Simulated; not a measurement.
## C₂H₃F₃S: single-point calculation

C₂H₃F₃S, multiplicity 9, computed with UKS SPW92/cc-pVTZ-DK.

Some settings of this run were made unusual or wrong on purpose. The geometry comes from this level: PBE0-D4/def2-TZVP.

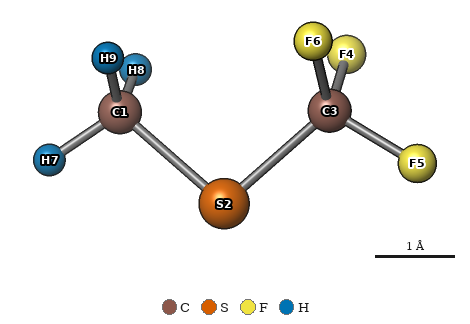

**Figure 1.** The structure (ball-and-stick view, seen at a tilt; atoms are numbered from 1 in the order of the input). Bond lengths as drawn: C–F 1.33 to 1.34 Å, C–H 1.09 Å and C–S 1.80 Å.

**Input**
```yaml
crystal:
  periodic: [false, false, false]
  atoms:
    - {symbol: C, position_ang: [-0.264557, -1.100088, 0.810138]}
    - {symbol: S, position_ang: [1.180656, -0.334511, 0.060101]}
    - {symbol: C, position_ang: [0.352418, 1.022751, -0.776842]}
    - {symbol: F, position_ang: [-0.550054, 0.609373, -1.673643]}
    - {symbol: F, position_ang: [1.270569, 1.742003, -1.418169]}
    - {symbol: F, position_ang: [-0.296527, 1.835610, 0.064455]}
    - {symbol: H, position_ang: [0.112472, -1.958337, 1.366302]}
    - {symbol: H, position_ang: [-0.961941, -1.447420, 0.049246]}
    - {symbol: H, position_ang: [-0.754434, -0.415783, 1.501312]}
basis:
  gaussian: {orbitals: cc-pVTZ-DK}
magnetization: {spin_polarized: true, initial_magnetization: 8}
hamiltonian: {xc: {name: SPW92}}
accuracy: high
```

Hardware: 4 threads of AMD EPYC, 23 GiB of memory available, shared host.

Run as:
```bash
dft run in.yaml --threads 4 --pin off --events-out ev --progress --plain --max-ram 10444MiB
```

**Output**
```
Functional definition: SPW92
  name "SPW92"
  cite "Dirac, Proc. Camb. Phil. Soc. 26, 376 (1930) doi:10.1017/S0305004100016108"
  cite "Slater, Phys. Rev. 81, 385 (1951) doi:10.1103/PhysRev.81.385"
  cite "Perdew & Wang, Phys. Rev. B 45, 13244 (1992) doi:10.1103/PhysRevB.45.13244"
  exchange = slater_x
  correlation = pw_c
4067 factors; integrals over basis functions are off by at most 1.1e-8 eV
mean field evaluation 1: about -20971.2620 eV, gradient 7.5e1 eV
mean field evaluation 2: about -20518.7672 eV, gradient 2.3e2 eV
mean field evaluation 4: about -21002.7740 eV, gradient 2.9e1 eV
mean field evaluation 8: about -21007.8359 eV, gradient 1.1e1 eV
mean field evaluation 16: about -21008.3668 eV, gradient 8.8e-1 eV
mean field evaluation 32: about -21008.4099 eV, gradient 3.5e-6 eV
mean field evaluation 64: about -21008.3958 eV, gradient 1.0e-1 eV
mean field evaluation 96: about -21007.2103 eV, gradient 3.7e0 eV
mean field evaluation 128: about -21008.3323 eV, gradient 9.1e-1 eV
mean field evaluation 160: about -21008.3714 eV, gradient 3.3e-1 eV
mean field evaluation 192: about -21008.3965 eV, gradient 1.2e-1 eV
mean field evaluation 224: about -21008.1946 eV, gradient 4.6e0 eV
mean field evaluation 256: about -21008.3292 eV, gradient 9.3e-1 eV
mean field -21008.41212152 eV, -772.0449054528 hartree, gradient 3.2e-8 eV, S^2 20.003567; 20 other end points of the search recorded, 0 dependent functions left out
reference -21008.41212427 eV, -772.0449055538 hartree; 33, 25 occupied and 193, 201 virtual orbitals, 4067 factors
Total energy: -21008.41212427 eV, -772.0449055538 hartree
Relativity: scalar
```

**Outcome**

```csv
quantity,value
outcome,converged
total energy,−21008.4121 eV
⟨S²⟩,20.004
SCF solution under orbital rotations,stable
wall time,44 s (CPU time 2.6 min)
peak memory,1.6 GiB
```

**What went wrong**

This input holds a deliberate fault: spin. The program still converged, but the numbers can't be taken as results for the intended system.
